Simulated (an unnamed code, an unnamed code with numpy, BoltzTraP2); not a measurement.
## Rb2Te: electron mobility, Hellwarth polaron against temperature, fitted and tested on a withheld row

System: Rb2Te, 2 Rb and 1 Te in the cell, space group Fm-3m. Cell as run: a = 5.844, b = 5.844, c = 5.844 Å, angles 60.0, 60.0, 60.0°, 3 atoms. From the study “Rb2Te: polar coupling, polarons and model mobilities”.

Method: DFT LDA, scalar-relativistic, plane waves, PAW (unnamed code). Settings shared by all rows: cutoff 420 eV. The relaxation-time mobilities include in-scattering, computed again from the inputs after a first pass without it. The continuum model cannot tell whether a carrier traps itself on a few atoms, as holes do in many halides and oxides. Two models stand side by side: the polaron model dresses the carrier and counts polar modes alone, while the relaxation-time model keeps the bare mass and adds acoustic and impurity scattering, so their mobilities need not agree. Hellwarth's formula also reads low where kT is well under the phonon energy, by about 3kT/2ħω. These are closed-form models on parabolic, isotropic bands, good for trends.

Models at n = N_ionised = 1e16 cm^-3; no intervalley or optical deformation scattering.

Results; the value marked ? is withheld:

```tsv
temperature (K)	electron mobility, Hellwarth polaron (cm²/Vs)
100	181.0
150	122.0
200	?
300	77.6
400	66.9
500	60.1
700	51.3
```

Q: What electron mobility, Hellwarth polaron should the row at temperature = 200 K hold? Fit a suitable law to the other rows.

**Law.** Phonon-limited mobilities often follow a power of the temperature over a limited range, a straight line of ln μ against ln T. Only rows from 200 K up are used. In symbols, ln μ = c0 + c1 ln T, with electron mobility, Hellwarth polaron in cm²/Vs.

**Fit.** Least squares on 4 rows: the means are 6.11525 for ln T and 4.14712 for ln μ; the sums about the means are Sxx = 0.384441 and Sxy = -0.187428. So c1 = Sxy/Sxx = -0.48753 and c0 = 4.14712 − c1 × 6.11525 = 7.1285.

```tsv
temperature (K)	ln T	ln μ	computed	fit	computed − fit
300	5.7038	4.3516	77.6	77.30	0.30
400	5.9915	4.2032	66.9	67.19	-0.29
500	6.2146	4.0960	60.1	60.26	-0.16
700	6.5511	3.9377	51.3	51.14	0.16
```

The exponent is c1 = -0.488, so μ goes as T^-0.49 over this range.

**Prediction.** At temperature = 200 K, ln T = 5.2983, the fit gives ln μ = 4.5454, so the law predicts 94.20 cm²/Vs. The computed value is 98.7 cm²/Vs, 4.50 above the prediction (4.8 % of it). The row lies beyond the fitted rows, so this is an extrapolation.

So the prediction fails: the law follows the fitted rows but not this one.

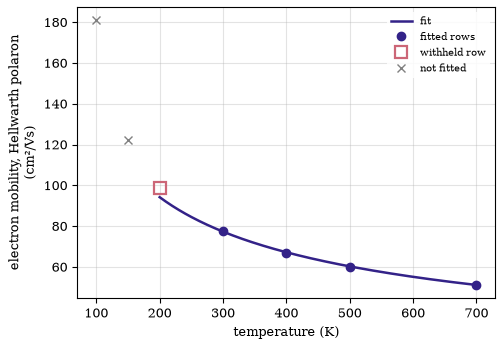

The rows, the fitted law and the withheld row.

Measured cost of this study's runs, whether or not they are used above (LDA, Rb2Te, 3 atoms), all on 2 threads of Arm Neoverse V1, shared host:

| program | run | k-mesh | cutoff | dense mesh | runs | wall time |
| --- | --- | --- | --- | --- | --- | --- |
| unnamed code | SCF | 4×4×4 | 420 eV | – | 1 | 0.99 s |
| unnamed code | cell relaxation | 6×6×6 | 420 eV | – | 3 | 3.7 to 8.7 s each |
| unnamed code | SCF | 6×6×6 | 420 eV | – | 1 | 16 s |
| unnamed code | SCF, dense-mesh levels and bands, from a saved state | 6×6×6 | 420 eV | 12×12×12 | 1 | 8.1 s |
| unnamed code | SCF and states at listed k-points, from a saved state | 6×6×6 | 420 eV | – | 1 | 12 s |
| BoltzTraP2 | BoltzTraP2 interpolation and integration | – | – | 12×12×12 | 1 | 3.9 s |
| unnamed code | SCF and states at listed k-points | 6×6×6 | 420 eV | – | 4 | 2.3 to 3.9 s each |
| unnamed code | relaxation of atoms and states at listed k-points | 6×6×6 | 420 eV | – | 2 | 10 s each |
| unnamed code | DFPT phonons | 6×6×6 | 420 eV | – | 1 | 66 s |

[Launcher and loader lines and one remark on files are left out of these logs.]

[Logs are printed without paths, hosts, clocks, repeated set-up lines and the standing remarks that a program may print on its own settings, such as how far it seeks lower states.]

[Hosts, paths, dates, database ids (printed as entryN), source tags and the programs' standing remarks are cut or masked in the printed files.]
